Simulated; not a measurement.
# Optical spectrum of YbAs, level by level, part 2 of 2

How far do the settings move the optical read-outs of YbAs?

DFT, PBE, plane-wave PAW, default files, scalar-relativistic, independent-particle optical response without local fields.

So far. Step 5 (Functional PBEsol): The conductivity's main peak above 1 eV goes from 30.2 to 30.1 eV, the Drude plasma energy along the first axis hardly moves (4.334 to 4.338 eV) and the centre of weight of the strongest loss peak stays at 16.9 eV, at about the same cost.

### 7. Cutoff, 600 eV

The plane-wave cutoff bounds the basis of the wave functions.

Contents of input.yaml:

```yaml
crystal:
  lattice:
    - [0.0, 2.849, 2.849]
    - [2.849, 0.0, 2.849]
    - [2.849, 2.849, 0.0]
  atoms:
    - { symbol: Yb, position: [0.0, 0.0, 0.0] }
    - { symbol: As, position: [0.5, 0.5, 0.5] }
kpoints:
  mp_grid: { grid: [9, 9, 9] }
scf:
  occupations: { method: fermi_dirac, width: 0.1 }
hamiltonian:
  xc: pbe
  pseudopotentials: { kind: paw }
basis:
  ecutwfc: 600
output:
  optics:
    e_range: [0, 40]
    de: 0.05
    sigma: 0.2
    drude_damping: 0.2
    nscf_kmesh: { grid: [12, 12, 12] }
    bands: auto
```

Started as:

```console
$ dft run input.yaml --threads 2 --pin off --max-ram 5120MiB --backend cpu --events-out ev --progress --plain --runs-dir out
```

Numbers of over 12 decimals in the logs are rounded to 6 here.

Output:

```text
[...]
Crystal: 2 atoms, lattice volume = 46.250 Å³
Basis set: ecut = 600 eV, 1471 PW (Γ)
Bands: 24, of which v1, the nominal top of the filled ones, is band 20 counted from 1 (19 counted from 0)
[...]
k-points: 35 of 729
[...]
SCF 1 converged in 12 iterations: F = -18653.456875 eV  dr2 = 1.03e-12
[...]
SCF converged after 12 iterations
Free energy (F): -18653.456875 eV
[...]
Fermi energy:    12.368290 eV
[...]
(head of the table of spectra)
# intraband_term = drude
# n_periodic_directions = 3
[...]
# eps1_interband_at_0_completed(xx yy zz) = 95.219036 95.219036 95.219036
# k_sum = mesh_cells
# eps2_relative_error = 0.0012
# drude_weight_relative_error = 0.0040
# eps1_interband_at_0_relative_error = 0.0056
# f_sum_interband_n_eff(xx yy zz) = 20.958888 20.958888 20.958888
# f_sum_interband_n_eff_momentum_only(xx yy zz) = 16.821682 16.821682 16.821682
# fermi_ev = 12.373292
# fermi_mp_grid = 12 12 12
# fermi_mp_shift = 0 0 0
# occupation_method = fermi_dirac
# smearing_width_ev = 1e-1
# drude_damping_ev = 2e-1
[...]
# drude_plasma_energy_ev(xx yy zz) = 4.334304 4.334304 4.334304
# f_sum_intraband_n_eff(xx yy zz) = 0.630132 0.630132 0.630132
# f_sum_n_eff(xx yy zz) = 21.589020 21.589020 21.589020 of n_electrons = 39.000000
```

It took 68 s on 2 threads of Arm Neoverse V1, shared host; peak memory 1.3 GiB; 2.1 min of CPU time.

Read-outs, printed or worked out from the files:

```
centre of weight of the strongest loss peak in the window : 16.87 eV
Drude plasma energy, first axis                           : 4.334 eV
spectra valid up to                                       : 59.8484 eV
program's estimate of the k-sum error in Im epsilon       : 0.12 %
electrons in the f-sum                                    : 21.59
```

The Im ε has structure finer than the step of the table below, so its rows give means over 2 eV, whole bins alone (the curve runs from 0.3 to 40 eV). Peaks (eV: height): base run 2.0: 8.53, 6.2: 9.33, 29.2: 2.32, 30.1: 2.49; cutoff, 600 eV 2.0: 8.53, 6.2: 9.33, 29.2: 2.32, 30.1: 2.49.

The runs together. The Im ε by photon energy; means over each step:

```csv
photon energy (eV),base run,"cutoff, 600 eV"
2,8.56,8.56
4,5.98,5.98
6,8.30,8.30
8,5.17,5.17
10,1.86,1.86
12,1.02,1.02
14,0.791,0.791
16,0.580,0.580
18,0.208,0.208
20,0.149,0.149
22,0.112,0.112
24,0.194,0.194
26,0.481,0.481
28,1.33,1.33
30,1.60,1.60
32,0.328,0.328
34,0.603,0.603
36,0.253,0.253
38,0.225,0.225
```

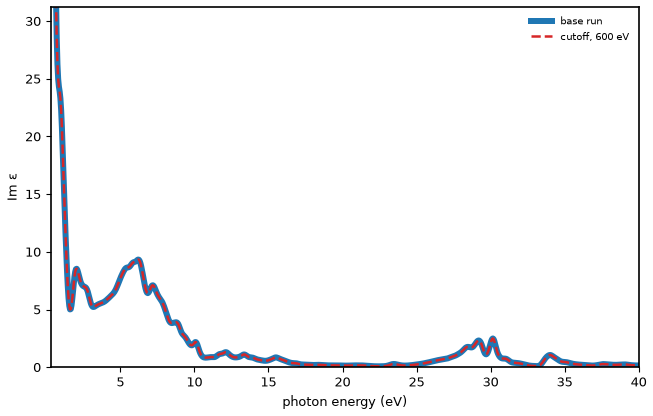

Im ε, plotted against photon energy.

The conductivity's main peak above 1 eV stays at 30.2 eV, the Drude plasma energy along the first axis stays at 4.33 eV and the centre of weight of the strongest loss peak stays at 16.9 eV, at 1.3 times the base run's time.

### 8. Cost and result

Times are for 2 threads of Arm Neoverse V1, shared host. Results by setting:

```csv
no.,run,"Drude plasma energy, first axis (eV)",centre of weight of the strongest loss peak in the window (eV),time,memory (GiB)
1,spectrum,4.334,16.87,52 s,1.2
2,functional revpbe,4.327,16.88,52 s,1.2
3,"sum at the mesh points, shifted, 12×12×12 (k not converged)",4.349,16.87,39 s,0.87
4,functional PBEsol,4.338,16.87,51 s,1.2
5,"coarser mesh, 4×4×4",4.348,16.88,15 s,0.73
6,"cutoff, 600 eV",4.334,16.87,68 s,1.3
```

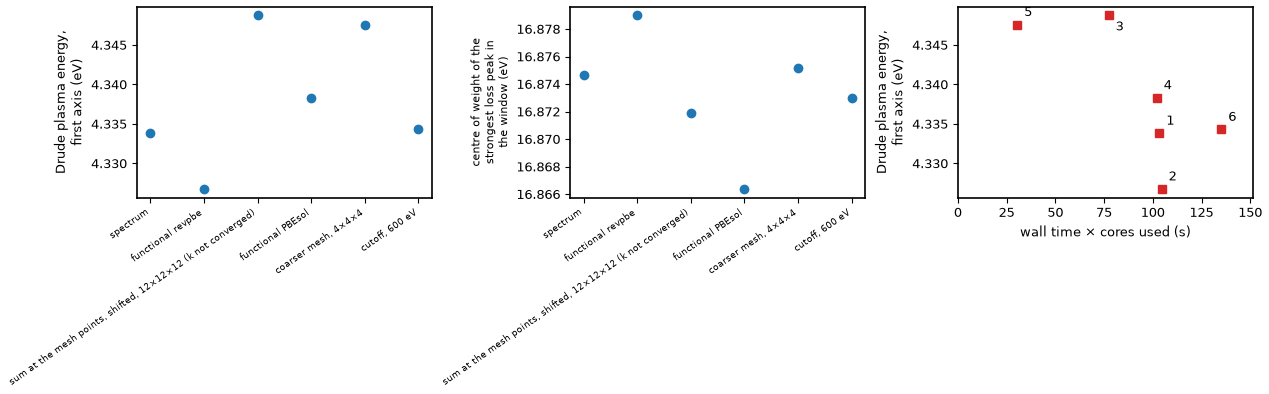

The series as plots; the last panel sets the first result against cost, with the runs numbered as in the table.

### 9. Summary of results

```json
{"main peak of the optical conductivity above 1 eV, first axis": "30.2 eV", "Drude plasma energy, first axis": "4.33 eV", "centre of weight of the strongest loss peak in the window, first axis": "16.9 eV"}
```

The Drude plasma energy along the first axis changes by under 1 % in “sum at the mesh points, shifted, 12×12×12”, “coarser mesh, 4×4×4”, “functional revpbe” and “functional PBEsol”. Along x the bare Drude plasma energy is 4.3 eV; Re ε first rises through zero at 1.69 eV, far lower, because interband transitions screen the carriers. Im ε is 5.3 there, so the loss peak at that energy is weak. In the base run ε includes the program's bounded estimate of what the bands above those summed add. The carriers' damping of 0.2 eV is typed, not computed; at 0.8 eV the carriers give 28 % of Im ε along the first axis; the rest comes from the sum over bands, which at low energy also holds close bands and the noise of the mesh. Open f shells are treated without a Hubbard term, which puts f bands too near the Fermi level. Spin-orbit coupling is left out although heavy atoms are present. The Fermi-Dirac width of 0.1 eV acts as an electron temperature of 1200 K in the carriers' term.

[Logs are printed without paths, hosts, clocks, repeated set-up lines and the standing remarks that a program may print on its own settings, such as how far it seeks lower states.]

[Hosts, paths, dates, database ids (printed as entryN), source tags and the programs' standing remarks are cut or masked in the printed files.]
